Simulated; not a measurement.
# TlBr (Pm-3m): phonons and vibrational spectra, part 2 of 3

Aim: the vibrations of TlBr (Pm-3m), their spectra, and whether the structure is stable.

DFT PBE, scalar-relativistic, plane waves, PAW; PAW set soft_1.

So far. Step 4 (A first phonon run): The highest optical mode at Γ without the field comes at 17.6 cm⁻¹, but the log warns of the mesh: “the force constants stand on the 8×8×8 k-mesh, whose period is 13.28 times the interband length at k = (0.0000, 0.0000, -0.5000), direct gap 1.999 eV, under 14: take them and everything formed from them as unconverged”. The relaxed cell has a = 4.052 Å (conventional setting).

**6. Zone-centre response**

The zone centre comes first: it holds the modes that light can see, as far as symmetry allows. The response to a homogeneous field gives the Born charges and the dielectric tensor.

Contents of input.yaml:

```yaml
crystal:
  lattice:
    - [4.0524832478, 0.0, 0.0]
    - [0.0, 4.0524832478, 0.0]
    - [0.0, 0.0, 4.0524832478]
  atoms:
    - { symbol: Tl, position: [0.0, 0.0, 0.0] }
    - { symbol: Br, position: [0.5, 0.5, 0.5] }
kpoints:
  mp_grid: { grid: [12, 12, 12] }
hamiltonian:
  xc: pbe
  pseudopotentials: { kind: paw, paw: { folder: soft_1 } }
scf:
  occupations: { method: fixed }
output:
  eigenvalues: true
phonons:
  method: dfpt
  dielectric: true
  rigid_motions: translations
```

Command:

```console
$ dft run input.yaml --threads 4 --pin off --max-ram 10240MiB --backend cpu --events-out ev --progress --plain --runs-dir out
```

Numbers of over 12 decimals in the logs are rounded to 6 here.

The program printed:

```text
[...]
Crystal: 2 atoms, lattice volume = 66.552 Å³
Basis set: ecut = 420 eV, 1309 PW (Γ), exchange–correlation on 60×60×60 points (8 copies of the dense FFT grid, shifted against one another)
Bands: 14, of which v1, the nominal top of the filled ones, is band 10 counted from 1 (9 counted from 0)
Symmetry: 48 space group operations
k-points: 196 of 1728 (irreducible under 8 space group operations, time reversal used)
[...]
SCF iter   1: F=—  HF=-14231.571464 eV  |F-HF|=—  |Δ(HF+E_count)|=         —  Δρ=2.91e-2  dr2=1.04e0  ethr=3.10e-3  ⟨swp⟩=4.0  Hψ=12277  notcnv=0  defer=220
[...]
SCF iter   9: F=-14231.192798 eV  HF=-14231.192798 eV  |F-HF|=5.46e-12  |Δ(HF+E_count)|=  2.06e-10  Δρ=6.06e-8  dr2=1.92e-12  ethr=1.00e-12  ⟨swp⟩=8.0  Hψ=16976  notcnv=0
SCF 1 converged in 9 iterations: F = -14231.192798 eV  dr2 = 1.92e-12
[...]
Bands: 11, of which v1, the nominal top of the filled ones, is band 10 counted from 1 (9 counted from 0)
k-points: 56 of 1728
[...]
Eigensolver: Dense (56 Hₖ)
SCF iter   1: F=—  HF=-14231.191203 eV  |F-HF|=—  |Δ(HF+E_count)|=         —  Δρ=4.22e-5  dr2=2.05e-7  ethr=1.00e-1
[...]
SCF iter   2: F=-14231.191206 eV  HF=-14231.191205 eV  |F-HF|=6.90e-7  |Δ(HF+E_count)|=   1.73e-6  Δρ=2.24e-5  dr2=5.89e-8  ethr=1.03e-9
SCF 1 converged in 2 iterations: F = -14231.191206 eV  dr2 = 5.89e-8
[...]
SCF converged after 9 iterations
Free energy (F): -14231.192798 eV
[...]
Internal energy: -14231.192798 eV  (E = F + TS)
E sigma→0 (E₀):  -14231.192798 eV
Fermi energy:    4.531813 eV
[...]
--- Band table (eV; the first three rows and the last of 196) ---
  k-point 0: bands = [... 6 lower, 0.0108, 3.4594, 3.4594, 3.4594, 11.5824, 11.5824, 11.5824, 11.6893]
  k-point 1: bands = [... 6 lower, -0.0358, 3.4853, 3.4864, 3.4864, 10.7561, 11.4970, 11.4970, 11.7336]
  k-point 2: bands = [... 6 lower, -0.1640, 3.5619, 3.5619, 3.5769, 9.6840, 11.2633, 11.2633, 11.8643]
  k-point 195: bands = [... 6 lower, 1.7583, 2.8744, 2.8744, 2.8744, 6.8895, 6.8895, 6.8895, 17.0359]
[...]
ASR residual: 5.047e-5 → 0.000e0 eV/Å²; symmetrization residual: 3.378e-5 eV/Å²
  ASR residual per site (eV/Å²): 2.33e-5 5.05e-5
  Γ frequencies (cm⁻¹): 0.00 0.00 0.00 17.63 17.63 17.63
  ε∞ (high-frequency dielectric tensor):
        5.693947     0.000000     0.000000
        0.000000     5.693947     0.000000
        0.000000     0.000000     5.693947
  ε⁰ (static dielectric tensor: ions relaxed, cell fixed):
      180.612512    -0.000000    -0.000000
       -0.000000   180.612512     0.000000
       -0.000000     0.000000   180.612512
  ε⁰ − ε∞ (ionic part):
      174.918565    -0.000000    -0.000000
       -0.000000   174.918565     0.000000
       -0.000000     0.000000   174.918565
[...]
Born effective charges Z* (e; rows j = field, columns β = displacement):
    site 0:
         2.05571   -0.00000    0.00000
        -0.00000    2.05571   -0.00000
         0.00000    0.00000    2.05571
    site 1:
        -2.05571    0.00000    0.00000
         0.00000   -2.05571    0.00000
         0.00000   -0.00000   -2.05571
  Z* charge neutrality: 2.752e-3 e pre-enforcement
[...]
optical modes at Γ without the LO–TO term, one row a degenerate level:
      ω (cm⁻¹)  modes    IR ((D/Å)²/amu)
         17.63      3             5.0916
  optical modes at Γ + LO–TO along q̂ = [1.0000, 0.0000, 0.0000]:
      ω (cm⁻¹)  modes    IR ((D/Å)²/amu)
         17.63      2             3.3944
         99.31      1             1.6972
  optical modes at Γ + LO–TO along q̂ = [0.0000, 1.0000, 0.0000]:
      ω (cm⁻¹)  modes    IR ((D/Å)²/amu)
         17.63      2             3.3944
         99.31      1             1.6972
  optical modes at Γ + LO–TO along q̂ = [0.0000, 0.0000, 1.0000]:
      ω (cm⁻¹)  modes    IR ((D/Å)²/amu)
         17.63      2             3.3944
         99.31      1             1.6972
```

Wall time 28 s (4 threads of Arm Neoverse V1, shared host); peak memory 0.89 GiB.

Numbers from this step:

* sum-rule residual before enforcement: 5.05e-5 eV/Å²
* miss of the charge sum rule: 0.002752 e
* estimated error of the dielectric tensor: 0.01710
* estimated error of the Born charges: 0.01541 e
* highest optical mode at the zone centre (no LO-TO term): 17.63 cm⁻¹
* lowest optical zone-centre mode: 17.63 cm⁻¹
* mean high-frequency dielectric constant: 5.694
* mean static dielectric constant: 180.6

Without the LO-TO term. Patterns of degenerate modes are one choice out of their space. Modes at Γ, with each element's share of the kinetic energy:

```
mode  frequency (cm⁻¹)  symmetry  Tl %  Br %
   1               0.0  acoustic    72    28
   2               0.0  acoustic    72    28
   3               0.0  acoustic    72    28
   4              17.6       T1u    28    72
   5              17.6       T1u    28    72
   6              17.6       T1u    28    72
```

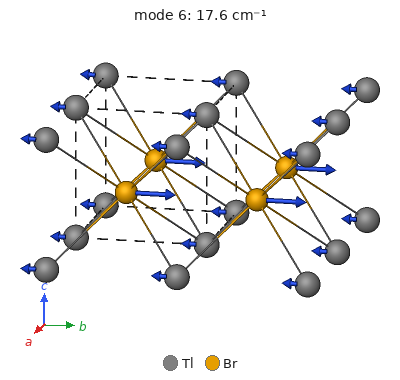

Displacement patterns of mode 6 at Γ; arrows are exaggerated. 2×2×1 cells are drawn. Some periodic images of atoms are drawn too.

Optical modes at the zone centre, without and with the macroscopic field of the longitudinal modes; each column is sorted by frequency, so a row need not hold one and the same mode. Modes with and without the field, by row:

```csv
rank among optical modes,no field (cm⁻¹),"q along (1, 0, 0) (cm⁻¹)"
1,17.6,17.6
2,17.6,17.6
3,17.6,99.3
```

Born charge (rows field, columns displacement) (e), principal values of the symmetric part by kind of site:

```csv
atom,atoms with these values,low,middle,high,mean
Tl1,1,2.06,2.06,2.06,2.06
Br2,1,-2.06,-2.06,-2.06,-2.06
```

In full for Tl1:

```
2.06 0.00 0.00
0.00 2.06 0.00
0.00 0.00 2.06
```

High-frequency dielectric tensor:

```
5.69 0.00 0.00
0.00 5.69 0.00
0.00 0.00 5.69
```

Static dielectric tensor (ions relaxed, fixed cell):

```
180.6   0.0   0.0
  0.0 180.6   0.0
  0.0   0.0 180.6
```

Transverse modes. Infrared lines, with heights relative to the strongest:

```csv
position (cm⁻¹),label,relative intensity
18,T1u,100
```

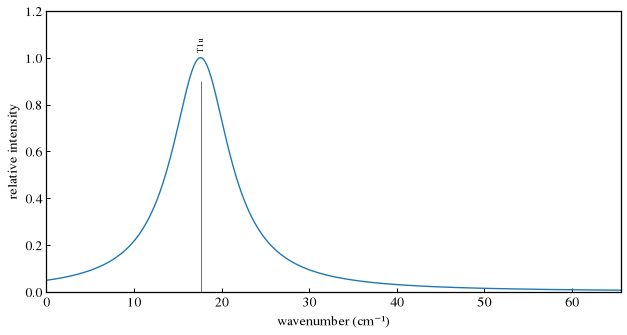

The infrared spectrum, broadened with Lorentzians of width 8 cm⁻¹; bars mark the lines.

Before it was imposed, the acoustic sum rule was missed by 5.0e-5 eV/Å² and the charge sum rule by 0.0028 e. Small misses are needed for a sound result but don't prove that mesh and cutoff are converged. Against the first mesh the highest mode moved by +0.1 cm⁻¹. The lowest optical mode is real, 17.6 cm⁻¹.

**7. The dispersion**

Stability and thermal properties need the whole zone. Linear response on a 4×4×4 q mesh gives force constants as far as a supercell of that size would, and the tensors from the zone-centre run are typed in so that the long-range dipole term is interpolated apart.

input.yaml, the sections that differ from step 6:

```yaml
phonons:
  method: dfpt
  qmesh: [4, 4, 4]
  temperatures: { t_max: 1000, t_step: 50 }
  qpath:
    path:
      - [[0.0, 0.0, 0.0], [0.0, 0.5, 0.0], [0.5, 0.5, 0.0], [0.0, 0.0, 0.0], [0.5, 0.5, 0.5], [0.0, 0.5, 0.0]]
      - [[0.5, 0.5, 0.5], [0.5, 0.5, 0.0]]
    npoints: 10
  non_analytic_term:
    high_frequency_dielectric_tensor: [[5.6939, 0.0, 0.0], [0.0, 5.6939, 0.0], [0.0, 0.0, 5.6939]]
    born_effective_charges:
      - { species: Tl, tensor: [[2.0557, 0.0, 0.0], [0.0, 2.0557, 0.0], [0.0, 0.0, 2.0557]] }
      - { species: Br, tensor: [[-2.0557, 0.0, 0.0], [0.0, -2.0557, 0.0], [0.0, 0.0, -2.0557]] }
    source: "zone-centre run at this cell"
# crystal, kpoints, hamiltonian, scf, output: as in step 6
```

The program printed:

```text
[...]
Crystal: 2 atoms, lattice volume = 66.552 Å³
Basis set: ecut = 420 eV, 1309 PW (Γ), exchange–correlation on 60×60×60 points (8 copies of the dense FFT grid, shifted against one another)
Bands: 14, of which v1, the nominal top of the filled ones, is band 10 counted from 1 (9 counted from 0)
Symmetry: 48 space group operations
k-points: 84 of 1728
[...]
SCF iter   1: F=—  HF=-14231.571430 eV  |F-HF|=—  |Δ(HF+E_count)|=         —  Δρ=2.91e-2  dr2=1.03e0  ethr=3.10e-3  ⟨swp⟩=4.0  Hψ=5234  notcnv=0  defer=91
[...]
SCF iter   9: F=-14231.192798 eV  HF=-14231.192798 eV  |F-HF|=3.64e-12  |Δ(HF+E_count)|=  2.16e-10  Δρ=6.02e-8  dr2=1.92e-12  ethr=1.00e-12  ⟨swp⟩=8.0  Hψ=7305  notcnv=0
SCF 1 converged in 9 iterations: F = -14231.192798 eV  dr2 = 1.92e-12
[...]
NSCF: frozen V_eff on 84 k-points
[...]
DFPT response loops at q = (0, 0, 0) (fractional): preconditioner auto → none (the input reference at scf.mixing.eps_inf says where Resta's filter doesn't serve); β = 0.50; Broyden in place of MSR1
[...]
SCF converged after 9 iterations
Free energy (F): -14231.192798 eV
[...]
Internal energy: -14231.192798 eV  (E = F + TS)
E sigma→0 (E₀):  -14231.192798 eV
Fermi energy:    4.531813 eV
[...]
--- Band table (eV; the first three rows and the last of 84) ---
  k-point 0: bands = [... 6 lower, 0.0108, 3.4594, 3.4594, 3.4594, 11.5824, 11.5824, 11.5824, 11.6893]
  k-point 1: bands = [... 6 lower, -0.0358, 3.4853, 3.4864, 3.4864, 10.7561, 11.4970, 11.4970, 11.7336]
  k-point 2: bands = [... 6 lower, -0.1640, 3.5619, 3.5619, 3.5769, 9.6840, 11.2633, 11.2633, 11.8643]
  k-point 83: bands = [... 6 lower, 1.7583, 2.8744, 2.8744, 2.8744, 6.8895, 6.8895, 6.8895, 17.0359]
--- Phonons (Γ-DFPT): 2 representative perturbations + reference (Σ response iterations 6) ---
  ASR residual: 4.855e-5 → 0.000e0 eV/Å²; symmetrization residual: 2.983e-5 eV/Å²
  ASR residual per site (eV/Å²): 1.61e-5 4.85e-5
  Γ frequencies (cm⁻¹): 0.00 0.00 0.00 17.63 17.63 17.63
--- Phonons (arbitrary-q DFPT): 10 irreducible q on the 4×4×4 mesh ---
  q = [0.0000, 0.0000, 0.0000] (star 1, of the zone-centre solve; hermiticity 9.08e-4, symmetrization 4.37e-11): -0.00 0.00 0.00 17.63 17.63 17.63
  q = [0.0000, 0.0000, 0.2500] (star 6, 4 solved perturbations in 1848 linear systems a pass and spin channel, the states on 588 of 1728 k-point pairs; hermiticity 2.36e-5, symmetrization 5.49e-13): 8.64 8.64 32.41 32.41 41.83 99.53
[...]
q = [0.0000, 0.2500, -0.5000] (star 12, 6 solved perturbations on 588 of 1728 k-point pairs; hermiticity 3.97e-5, symmetrization 1.93e-13): 1.26 26.19 34.99 49.06 52.78 81.83
[...]
sum rule: each row above includes the acoustic sum rule's correction from the zone centre's row sums; it moved no ω² by more than (0.41 cm⁻¹)²
  mesh force constants: q→R imaginary residual 1.96e-19; ASR residual 4.855e-5 → 0.000e0 eV/Å²; symmetrization residual 9.992e-16 eV/Å²
  interpolated dispersion: 63 rows × 6 modes
  density of states and harmonic sums: on the 16×16×16 q-mesh, interpolated from the force constants of a 4×4×4 supercell (with the dipole–dipole term of supplied tensors)
  largest difference from the sums on the solved wave vectors: F 2.25e-2 eV, S 2.92e-5 and C_V 3.53e-6 eV/K
  zero-point energy: 0.016044 eV/cell   skipped modes (ω ≤ 0): 16, of them read as no rigid motion or as one in doubt: 13 (5.200e-2 modes/cell left out, lowest -9.32 cm⁻¹)   left out of the sums: 8.79e-3 of the cell's modes: C_V's classical limit lies that fraction below 3 k_B per atom; for a crystal, a wire or a layer, F and S can be off by more, and a phonons.interpolated_qmesh denser along its periods is the remedy for the sampling
```

Elapsed: 5.7 min, on 4 threads; peak memory 2 GiB; 22 min of CPU time.

Numbers from this step:

* sum-rule residual before enforcement: 4.85e-5 eV/Å²
* lowest frequency on the path: -9.319 cm⁻¹
* highest frequency on the path or at a solved wavevector: 99.6 cm⁻¹
* lowest mode on the q mesh (acoustic modes at Γ apart): -9.32 cm⁻¹

Frequencies (cm⁻¹) solved at each irreducible wavevector; negative means imaginary. Frequencies by wavevector, by row:

| q in reciprocal lattice units | star | mode 1 | mode 2 | mode 3 | mode 4 | mode 5 | mode 6 |
| --- | --- | --- | --- | --- | --- | --- | --- |
| 0 0 0 | 1 | 0 | 0 | 0 | 17.6 | 17.6 | 17.6 |
| 0 0 0.25 | 6 | 8.6 | 8.6 | 32.4 | 32.4 | 41.8 | 99.5 |
| 0 0 -0.5 | 3 | 9.4 | 9.4 | 42.3 | 42.3 | 60.5 | 97.9 |
| 0 0.25 0.25 | 12 | 6.4 | 26.5 | 33.6 | 43.5 | 44.6 | 86 |
| 0 0.25 -0.5 | 12 | 1.3 | 26.2 | 35 | 49.1 | 52.8 | 81.8 |
| 0 -0.5 -0.5 | 3 | -9.3 | 24.4 | 35.8 | 35.8 | 57.1 | 57.1 |
| 0.25 0.25 0.25 | 8 | 26.4 | 26.4 | 37.3 | 56.5 | 56.5 | 72.7 |
| 0.25 0.25 -0.5 | 12 | 25.3 | 26.2 | 41.8 | 46.3 | 65.7 | 74.7 |
| 0.25 -0.5 -0.5 | 6 | 25.7 | 35.9 | 35.9 | 62.1 | 69.5 | 69.5 |
| -0.5 -0.5 -0.5 | 1 | 36 | 36 | 36 | 79 | 79 | 79 |

Interpolated from a 4×4×4 q mesh, with the LO-TO term (at Γ the limit along the path; where Γ stands inside the path, tables give the limit on arrival). The phonon branches at the labelled points (cm⁻¹):

```csv
point,branch 1,branch 2,branch 3,branch 4,branch 5,branch 6
Γ,0,0,0,18,18,99
X,9,9,42,42,60,98
M,-9,24,36,36,57,57
Γ,0,0,0,18,18,99
R,36,36,36,79,79,79
X,9,9,42,42,60,98
jump to R,36,36,36,79,79,79
M,-9,24,36,36,57,57
```

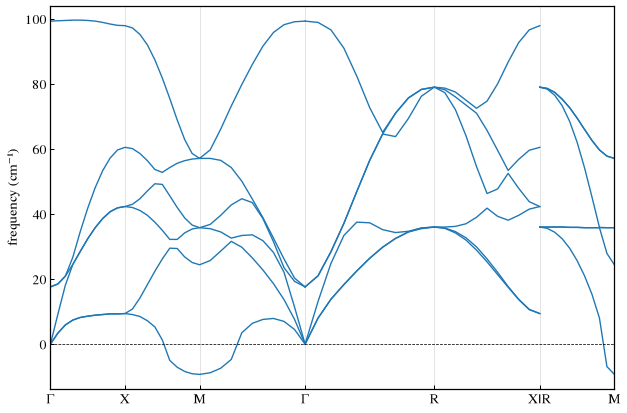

Phonon branches along the path.

The phonon density of states has structure finer than the step of the table below, so its rows give means over 10 cm⁻¹, whole bins alone (the curve runs from -9.5 to 99.5 cm⁻¹). Peaks (cm⁻¹: height): 9.5: 0.0934, 38.5: 0.185, 47.5: 0.104, 53.5: 0.0771, 71.5: 0.077.

Tetrahedra on a 16×16×16 mesh, mean over bins of 1 cm-1. Interpolated from a 4×4×4 q mesh. Table of phonon density of states by wavenumber; means over each step:

```
wavenumber (cm⁻¹)  phonon density of states (1/cm⁻¹/cell)
                0                                 0.00829
               10                                  0.0592
               20                                  0.0633
               30                                  0.0967
               40                                   0.126
               50                                  0.0794
               60                                  0.0484
               70                                  0.0511
               80                                  0.0302
               90                                  0.0246
```

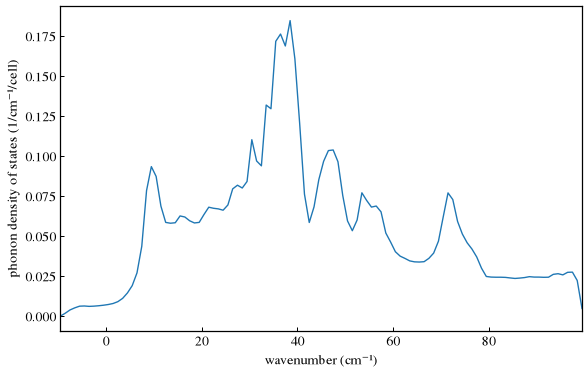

Phonon density of states against wavenumber.

The partial phonon density of states has structure finer than the step of the table below, so its rows give means over 10 cm⁻¹, whole bins alone (the curve runs from -19.1 to 113 cm⁻¹). Peaks (cm⁻¹: height): Br 38.1: 0.0804, 72.0: 0.0635; Tl 10.7: 0.0695, 35.6: 0.0882.

Phonopy on the run's constants, 15x15x15 mesh, Gaussian sigma 2.0 cm-1. Interpolated from a 4×4×4 q mesh. The partial phonon density of states by wavenumber; means over each step; values in 1/cm⁻¹/cell:

```
wavenumber (cm⁻¹)       Br       Tl
              -10        0  0.00272
                0   1.1e-4  0.00902
               10   7.4e-4   0.0565
               20  0.00353   0.0604
               30   0.0294   0.0703
               40   0.0650   0.0606
               50   0.0463   0.0298
               60   0.0428  0.00603
               70   0.0496   2.3e-4
               80   0.0302   7.3e-4
               90   0.0225  0.00193
              100  0.00977  0.00170
```

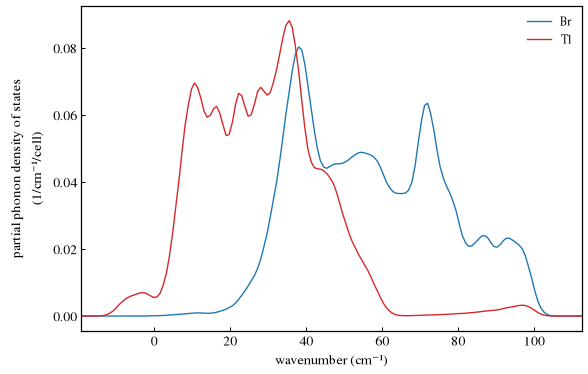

Partial phonon density of states against wavenumber.

Second derivatives of the energy by pair, one row for each kind of neighbour of each atom listed. Each entry sums the pair over the periodic images of the supercell that the q mesh stands for, and in a polar crystal it holds the long-range dipole part too. Force constants by pair, by row:

```csv
atom,neighbour,distance (Å),third of the trace (eV/Å²),along the pair's line (eV/Å²)
Tl1,itself,0,0.7894,–
Tl1,Br,3.51,-0.0699,-0.0347
Tl1,Tl,4.052,-0.0067,-0.3432
Tl1,Tl,5.731,-0.0058,-0.1223
Tl1,Br,6.72,0.0046,0.0687
Tl1,Tl,7.019,-0.0301,-0.1112
Br2,itself,0,1.08,–
Br2,Tl,3.51,-0.0699,-0.0347
Br2,Br,4.052,-0.0486,-0.3337
Br2,Br,5.731,0.007,-0.0822
Br2,Tl,6.72,0.0046,0.0687
Br2,Br,7.019,-0.0555,-0.187
```

Symmetry leaves 10 wavevectors to solve. The lowest mode among them, the acoustic zeros apart, lies at q = (0, -0.5, -0.5) and is slightly imaginary, 9.3i cm⁻¹, too near zero to call.

(Continued in part 3 of 3.)

[Logs are printed without paths, hosts, clocks, repeated set-up lines and the standing remarks that a program may print on its own settings, such as how far it seeks lower states.]

[Hosts, paths, dates, database ids (printed as entryN), source tags and the programs' standing remarks are cut or masked in the printed files.]
